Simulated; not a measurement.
**V2CuO6 (P-1): which magnetic order lies lowest**

Aim: compare the state of V2CuO6 (P-1) with parallel moments with one other state at the same geometry.

Program: an electronic-structure code. Level of theory: DFT PBE, scalar-relativistic, plane waves, PAW. These are calculated values, not measurements.

## 1. The structure to begin with

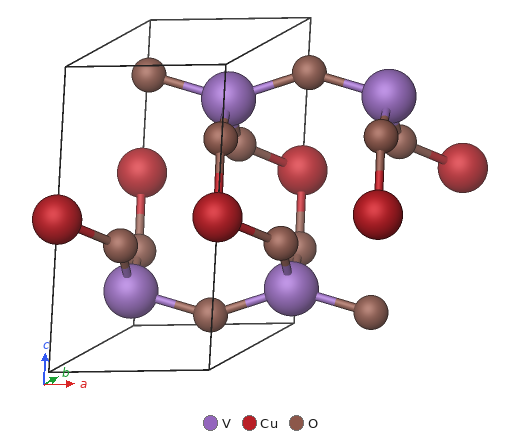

The starting structure, seen slightly off an axis (vanadium purple, copper red, oxygen brown). 2×1×1 cells are drawn. Atoms on the faces are drawn again on the opposite ones.

As a file:

```cif
data_structure
_symmetry_space_group_name_H-M 'P 1'
_symmetry_Int_Tables_number 1
_cell_length_a 3.6318
_cell_length_b 5.1080
_cell_length_c 6.8811
_cell_angle_alpha 81.600
_cell_angle_beta 85.333
_cell_angle_gamma 76.057
_cell_volume 122.42
loop_
_atom_site_label
_atom_site_type_symbol
_atom_site_fract_x
_atom_site_fract_y
_atom_site_fract_z
_atom_site_occupancy
V1 V 0.21739 0.52117 0.18422 1
V2 V 0.78261 0.47883 0.81578 1
Cu1 Cu 0.00000 0.00000 0.50000 1
O1 O 0.09935 0.81947 0.27056 1
O2 O 0.90065 0.18053 0.72944 1
O3 O 0.26711 0.26786 0.37124 1
O4 O 0.73289 0.73214 0.62876 1
O5 O 0.26458 0.50447 0.89374 1
O6 O 0.73542 0.49553 0.10626 1
```

This cell comes from an earlier session at PBE: 13.602 Å³/atom at -0.01 GPa, on a 8×6×4 mesh.

## 2. Ferromagnetic, larger cell

Contents of input.yaml:

```yaml
crystal:
  lattice:
    - [-3.6272257378, 0.1495201458, -0.1054997464]
    - [-1.4490524047, -4.8669908088, 0.5517094222]
    - [-0.5767605335, -1.5071253546, 13.868858303]
  atoms:
    - { symbol: V, position: [-0.2173853197, -0.6132816649, 0.0921109132] }
    - { symbol: V, position: [-0.7826146803, -0.8867183351, 0.4078890868] }
    - { symbol: Cu, position: [0.0, -0.25, 0.25], spin: 1.0 }
    - { symbol: O, position: [-0.0993476424, -0.9547508333, 0.1352807645] }
    - { symbol: O, position: [-0.9006523576, -0.5452491666, 0.3647192354] }
    - { symbol: O, position: [-0.2671054773, -0.4534841001, 0.1856200645] }
    - { symbol: O, position: [-0.7328945227, -1.0465158999, 0.3143799355] }
    - { symbol: O, position: [-0.264579211, -0.9513399386, 0.4468724106] }
    - { symbol: O, position: [-0.735420789, -0.5486600614, 0.0531275894] }
    - { symbol: V, position: [-0.2173853197, -0.1132816649, 0.5921109132] }
    - { symbol: V, position: [-0.7826146803, -0.3867183351, 0.9078890868] }
    - { symbol: Cu, position: [0.0, 0.25, 0.75], spin: 1.0 }
    - { symbol: O, position: [-0.0993476424, -0.4547508333, 0.6352807645] }
    - { symbol: O, position: [-0.9006523576, -0.0452491666, 0.8647192354] }
    - { symbol: O, position: [-0.2671054773, 0.0465158999, 0.6856200645] }
    - { symbol: O, position: [-0.7328945227, -0.5465158999, 0.8143799355] }
    - { symbol: O, position: [-0.264579211, -0.4513399386, 0.9468724106] }
    - { symbol: O, position: [-0.735420789, -0.0486600614, 0.5531275894] }
basis:
  ecutwfc: 420
  ecutrho_ratio: 4
kpoints:
  mp_grid: { grid: [6, 4, 2] }
hamiltonian:
  xc: pbe
scf:
  occupations: { method: gaussian, width: 0.05 }
  lower_state_search: "off"
output:
  forces: true
  stress: true
  eigenvalues: true
  populations: true
magnetization:
  spin_polarized: true
```

Started as:

```bash
$ dft run input.yaml --threads 4 --pin off --max-ram 10240MiB --backend cpu --events-out ev --progress --plain --runs-dir out
```

Log (excerpt; [...] marks lines left out):

```text
Warning: RAYON_NUM_THREADS=4 ignored (pool sized by the plan → 4); use --threads N
[...]
Pseudopotentials: kind: paw
Pseudopotential: V, paw, valence charge 13, recommended cutoff 420 eV (normal), V.paw
Pseudopotential: Cu, paw, valence charge 19, recommended cutoff 420 eV (normal), Cu.paw
Pseudopotential: O, paw, valence charge 6, recommended cutoff 420 eV (normal), O.paw
Functional definition: PBE
[...]
Crystal: 18 atoms, lattice volume = 244.843 Å³
Basis set: ecut = 420 eV, 4779 PW (Γ), exchange–correlation on 50×72×192 points (8 copies of the dense FFT grid, shifted against one another)
Bands: 100, of which v1, the nominal top of the filled ones, is band 81 counted from 1 (80 counted from 0)
Symmetry: 4 space group operations
Space group: P-1 (ITA 2), of the structure as read, at distance tolerance 6.3e-5 Å
Magnetic group: BNS 2.4 (UNI 4), of the structure as read, at distance tolerance 6.3e-5 Å
k-points: 28 of 48
[...]
Starting moments: Σ|m| = 2 μB on 2 of 18 sites
[...]
SCF iter   1: F=—  HF=-31716.782506 eV  |F-HF|=—  |Δ(HF+E_count)|=         —  Δρ=4.41e-2 (↑3.96e-2 ↓4.41e-2)  dr2=2.09e1  dr2_m=8.07e-1  M=1.998 μB ∫|m|=2.057 μB  β_m=0.30  ethr=3.10e-3  ⟨swp⟩=5.9  Hψ=18990  notcnv=0  defer=58
[...]
spin=Collinear: Resta preconditioning applied to the charge; magnetization (m = ρ↑ − ρ↓) channel mixes plain (no charge-response kernel on spin).
[...]
Free energy (F): -31714.385229 eV
[...]
E sigma→0 (E₀):  -31714.385229 eV
Fermi energy:    5.248666 eV
[...]
--- Forces (eV/Å), atoms counted from 1 ---
  atom   1  V     -0.00103884     0.00058394     0.00390409
  atom   2  V      0.00103884    -0.00058394    -0.00390409
  atom   3  Cu     0.00000000     0.00000000     0.00000000
  atom   4  O     -0.00002522     0.00259707     0.00208283
  atom   5  O      0.00002522    -0.00259707    -0.00208283
  atom   6  O     -0.00105287    -0.00094888    -0.00059837
  atom   7  O      0.00105287     0.00094888     0.00059837
  atom   8  O     -0.00021358     0.00076277    -0.00065732
[...]
--- Stress (GPa, compression-positive) ---
        0.002353      -0.012191       0.008754
       -0.012191      -0.014923      -0.008258
        0.008756      -0.008255      -0.013718
  P = ⅓ Tr σ = -0.0088 GPa (-0.088 kbar)
--- Band table (eV; the first three rows and the last of 56) ---
[...]
--- Löwdin populations: 18 sites ---
  site symbol       q [e]    m [muB]
     0      V     11.6041     0.0438
     1      V     11.6041     0.0438
     2     Cu     17.7695     0.5171
     3      O      6.5673     0.0875
     4      O      6.5673     0.0875
     5      O      6.5975     0.0944
     6      O      6.5975     0.0944
     7      O      6.6941     0.0103
     8      O      6.6941     0.0103
     9      V     11.6041     0.0438
    10      V     11.6041     0.0438
    11     Cu     17.7695     0.5171
    12      O      6.5673     0.0875
    13      O      6.5673     0.0875
    14      O      6.5975     0.0944
    15      O      6.5975     0.0944
    16      O      6.6941     0.0103
    17      O      6.6941     0.0103
  spilling = 0.003758 (of n_electrons = 162.000000)
```

Run time: 68 s. Hardware: 4 threads of Arm Neoverse N1, shared host; peak memory 1.4 GiB.

Result: volume 13.602 Å³/atom, pressure -0.01 GPa, gap on the mesh 0.69 eV, moments in the atoms' spheres Cu 0.58; O 0.06, 0.07 μB.

## 3. Antiferromagnetic, propagation vector (0, 0, 1/2)

Changes to input.yaml since step 2:

```diff
@@ -17,3 +17,3 @@
     - { symbol: V, position: [-0.7826146803, -0.3867183351, 0.9078890868] }
-    - { symbol: Cu, position: [0.0, 0.25, 0.75], spin: 1.0 }
+    - { symbol: Cu, position: [0.0, 0.25, 0.75], spin: -1.0 }
     - { symbol: O, position: [-0.0993476424, -0.4547508333, 0.6352807645] }
```

Started as:

```bash
$ dft run input.yaml --threads 4 --pin off --max-ram 10240MiB --backend cpu --events-out ev --progress --plain --runs-dir out
```

Log (excerpt; [...] marks lines left out):

```text
Warning: RAYON_NUM_THREADS=4 ignored (pool sized by the plan → 4); use --threads N
[...]
[... 5 set-up lines as earlier in the session ...]
[...]
Crystal: 18 atoms, lattice volume = 244.843 Å³
Basis set: ecut = 420 eV, 4779 PW (Γ), exchange–correlation on 50×72×192 points (8 copies of the dense FFT grid, shifted against one another)
Bands: 100, of which v1, the nominal top of the filled ones, is band 81 counted from 1 (80 counted from 0)
Symmetry: 2 space group operations
[... 1 set-up line as earlier in the session ...]
Magnetic group: BNS 2.7 (UNI 7), of the structure as read, at distance tolerance 6.3e-5 Å
[...]
--- Stress (GPa, compression-positive) ---
        0.003361      -0.013585       0.009734
       -0.013585      -0.015149      -0.009882
        0.009736      -0.009879      -0.017037
  P = ⅓ Tr σ = -0.0096 GPa (-0.096 kbar)
--- Band table (eV; the first three rows and the last of 56) ---
[...]
--- Löwdin populations: 18 sites ---
  site symbol       q [e]    m [muB]
     0      V     11.6041     0.0425
     1      V     11.6041     0.0425
     2     Cu     17.7694     0.5166
     3      O      6.5673     0.0853
     4      O      6.5673     0.0853
     5      O      6.5975     0.0945
     6      O      6.5975     0.0945
     7      O      6.6941     0.0042
     8      O      6.6941     0.0042
     9      V     11.6041    -0.0425
    10      V     11.6041    -0.0425
    11     Cu     17.7694    -0.5166
    12      O      6.5673    -0.0853
    13      O      6.5673    -0.0853
    14      O      6.5975    -0.0945
    15      O      6.5975    -0.0945
    16      O      6.6941    -0.0042
    17      O      6.6941    -0.0042
  spilling = 0.003758 (of n_electrons = 162.000000)
```

It took 41 s on 4 threads of Arm Neoverse N1, shared host; peak memory 1.3 GiB.

In short: volume 13.602 Å³/atom, pressure -0.01 GPa, mesh gap 0.73 eV, moments in the atoms' spheres Cu 0.58, -0.58; O 0.06, 0.07, -0.06, -0.07 μB.

In this order, neighbours among magnetic atoms: 2 of 2 parallel, 4 of 4 parallel (shell by shell, nearest first).

## 4. The orders side by side

Orders of one name are numbered as they were run above.

```
                                            order  above the lowest (meV/atom)  largest moment (μB)  pressure (GPa)  gap on the mesh (eV)  order kept
                                    ferromagnetic                          0.0                 0.58             0.0                  0.69         yes
antiferromagnetic, propagation vector (0, 0, 1/2)                          0.0                 0.57             0.0                  0.73         yes
```

The first row is the run of the earlier session that started with parallel moments (-1761.9103 eV/atom). A larger cell is measured against the parallel state in that same cell where that was run, so that mesh errors cancel.

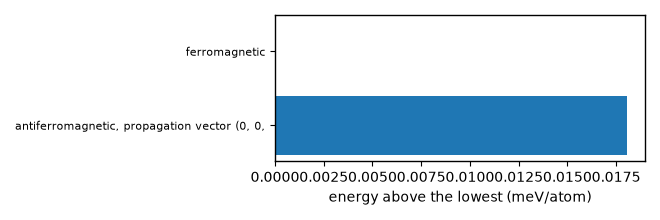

Energy of each order.

The work goes on in this order: antiferromagnetic, propagation vector (0, 0, 1/2), as the task asked, though it isn't the lowest.

## 5. Seeking zero pressure in the chosen order

Changes to input.yaml since step 3:

```diff
@@ -8,4 +8,4 @@
     - { symbol: V, position: [-0.7826146803, -0.8867183351, 0.4078890868] }
-    - { symbol: Cu, position: [0.0, -0.25, 0.25], spin: 1.0 }
-    - { symbol: O, position: [-0.0993476424, -0.9547508333, 0.1352807645] }
+    - { symbol: Cu, position: [0.0, -0.25, 0.25], spin: 0.63 }
+    - { symbol: O, position: [-0.0993476424, -0.9547508334, 0.1352807646] }
     - { symbol: O, position: [-0.9006523576, -0.5452491666, 0.3647192354] }
@@ -17,5 +17,5 @@
     - { symbol: V, position: [-0.7826146803, -0.3867183351, 0.9078890868] }
-    - { symbol: Cu, position: [0.0, 0.25, 0.75], spin: -1.0 }
-    - { symbol: O, position: [-0.0993476424, -0.4547508333, 0.6352807645] }
-    - { symbol: O, position: [-0.9006523576, -0.0452491666, 0.8647192354] }
+    - { symbol: Cu, position: [0.0, 0.25, 0.75], spin: -0.63 }
+    - { symbol: O, position: [-0.0993476424, -0.4547508334, 0.6352807646] }
+    - { symbol: O, position: [-0.9006523576, -0.0452491667, 0.8647192354] }
     - { symbol: O, position: [-0.2671054773, 0.0465158999, 0.6856200645] }
@@ -28,3 +28,3 @@
 kpoints:
-  mp_grid: { grid: [6, 4, 2] }
+  mp_grid: { grid: [8, 6, 2] }
 hamiltonian:
@@ -41 +41,11 @@
   spin_polarized: true
+relax:
+  f_tol: 0.01
+  max_steps: 30
+  cell: { stress_tol: 0.05 }
+checkpoint:
+  read: start.run
+  write: ck
+  compress: false
+  write_wavefunctions: false
+  write_every: 100000
```

start.run is the folder with the converged state of an earlier run on this cell.

Started as:

```bash
$ dft run input.yaml --threads 4 --pin off --max-ram 10240MiB --backend cpu --events-out ev --progress --plain --runs-dir out
```

Log (excerpt; [...] marks lines left out):

```text
Warning: checkpoint.read: spin seed differs: saved f88f2afa8b40…, current ef30176180cc…; the loaded state replaces the seed-built initial guess (but the starting_ns of a DFT+U solve that opens without the state's occupation matrices), so the run may converge into the producing seed's [...]
Warning: RAYON_NUM_THREADS=4 ignored (pool sized by the plan → 4); use --threads N
[...]
[... 5 set-up lines as earlier in the session ...]
[...]
Crystal: 18 atoms, lattice volume = 244.843 Å³
Basis set: ecut = 420 eV, 4779 PW (Γ), exchange–correlation on 50×72×192 points (8 copies of the dense FFT grid, shifted against one another)
Bands: 100, of which v1, the nominal top of the filled ones, is band 81 counted from 1 (80 counted from 0)
[... 1 set-up line as earlier in the session ...]
[...]
    - { symbol: O, position: [-0.09934764240000002, -0.45475083335, 0.6352807646] }
    - { symbol: O, position: [-0.9006523576, -0.04524916664999995, 0.8647192353999998] }
    - { symbol: O, position: [-0.2671054773, 0.04651589990000002, 0.6856200645] }
    - { symbol: O, position: [-0.7328945227000001, -0.5465158998999999, 0.8143799355] }
    - { symbol: O, position: [-0.26457921100000004, -0.4513399386, 0.9468724106] }
    - { symbol: O, position: [-0.735420789, -0.04866006140000001, 0.5531275894] }
--- Löwdin populations: 18 sites ---
  site symbol       q [e]    m [muB]
     0      V     11.6041     0.0425
     1      V     11.6041     0.0425
     2     Cu     17.7695     0.5165
     3      O      6.5673     0.0854
     4      O      6.5673     0.0854
     5      O      6.5975     0.0946
     6      O      6.5975     0.0946
     7      O      6.6941     0.0042
     8      O      6.6941     0.0042
     9      V     11.6041    -0.0425
    10      V     11.6041    -0.0425
    11     Cu     17.7695    -0.5165
    12      O      6.5673    -0.0854
    13      O      6.5673    -0.0854
    14      O      6.5975    -0.0946
    15      O      6.5975    -0.0946
    16      O      6.6941    -0.0042
    17      O      6.6941    -0.0042
  spilling = 0.003758 (of n_electrons = 162.000000)
```

It took 2.6 min on 4 threads of Arm Neoverse N1, shared host; peak memory 2 GiB.

The steps of the relaxation:

```
step  energy from step 1 (meV/atom)  largest force component (eV/Å)  pressure (GPa)  volume (Å³/atom)
   1                            0.0                           0.005           -0.01            13.602
   2                            0.0                           0.005           -0.01            13.602
```

Step 1 is the start. Step 2 repeats the geometry before it on a plane-wave basis chosen anew for the final cell, which leaves the energy as it was. The run keeps the 2 symmetry operations that it found, so it can't reach a distortion that breaks them.

Read off: volume 13.602 Å³/atom, pressure -0.01 GPa, mesh gap 0.73 eV, moments in the atoms' spheres Cu 0.58, -0.58; O 0.06, 0.07, -0.06, -0.07 μB.

## 6. Results

| quantity | value |
| --- | --- |
| orders tried | 2 |
| lowest | ferromagnetic |
| largest moment there | 0.58 μB |
| next above it | antiferromagnetic, propagation vector (0, 0, 1/2), 0.0 meV/atom |
| volume in the chosen order | 13.60 Å³/atom at -0.01 GPa |

What this shows: Of the orders that kept their pattern, the lowest is: ferromagnetic. The next lies 0.0 meV/atom higher, too close to settle here. Only these orders were tried, at zero temperature; the one found in experiment may not be among them.
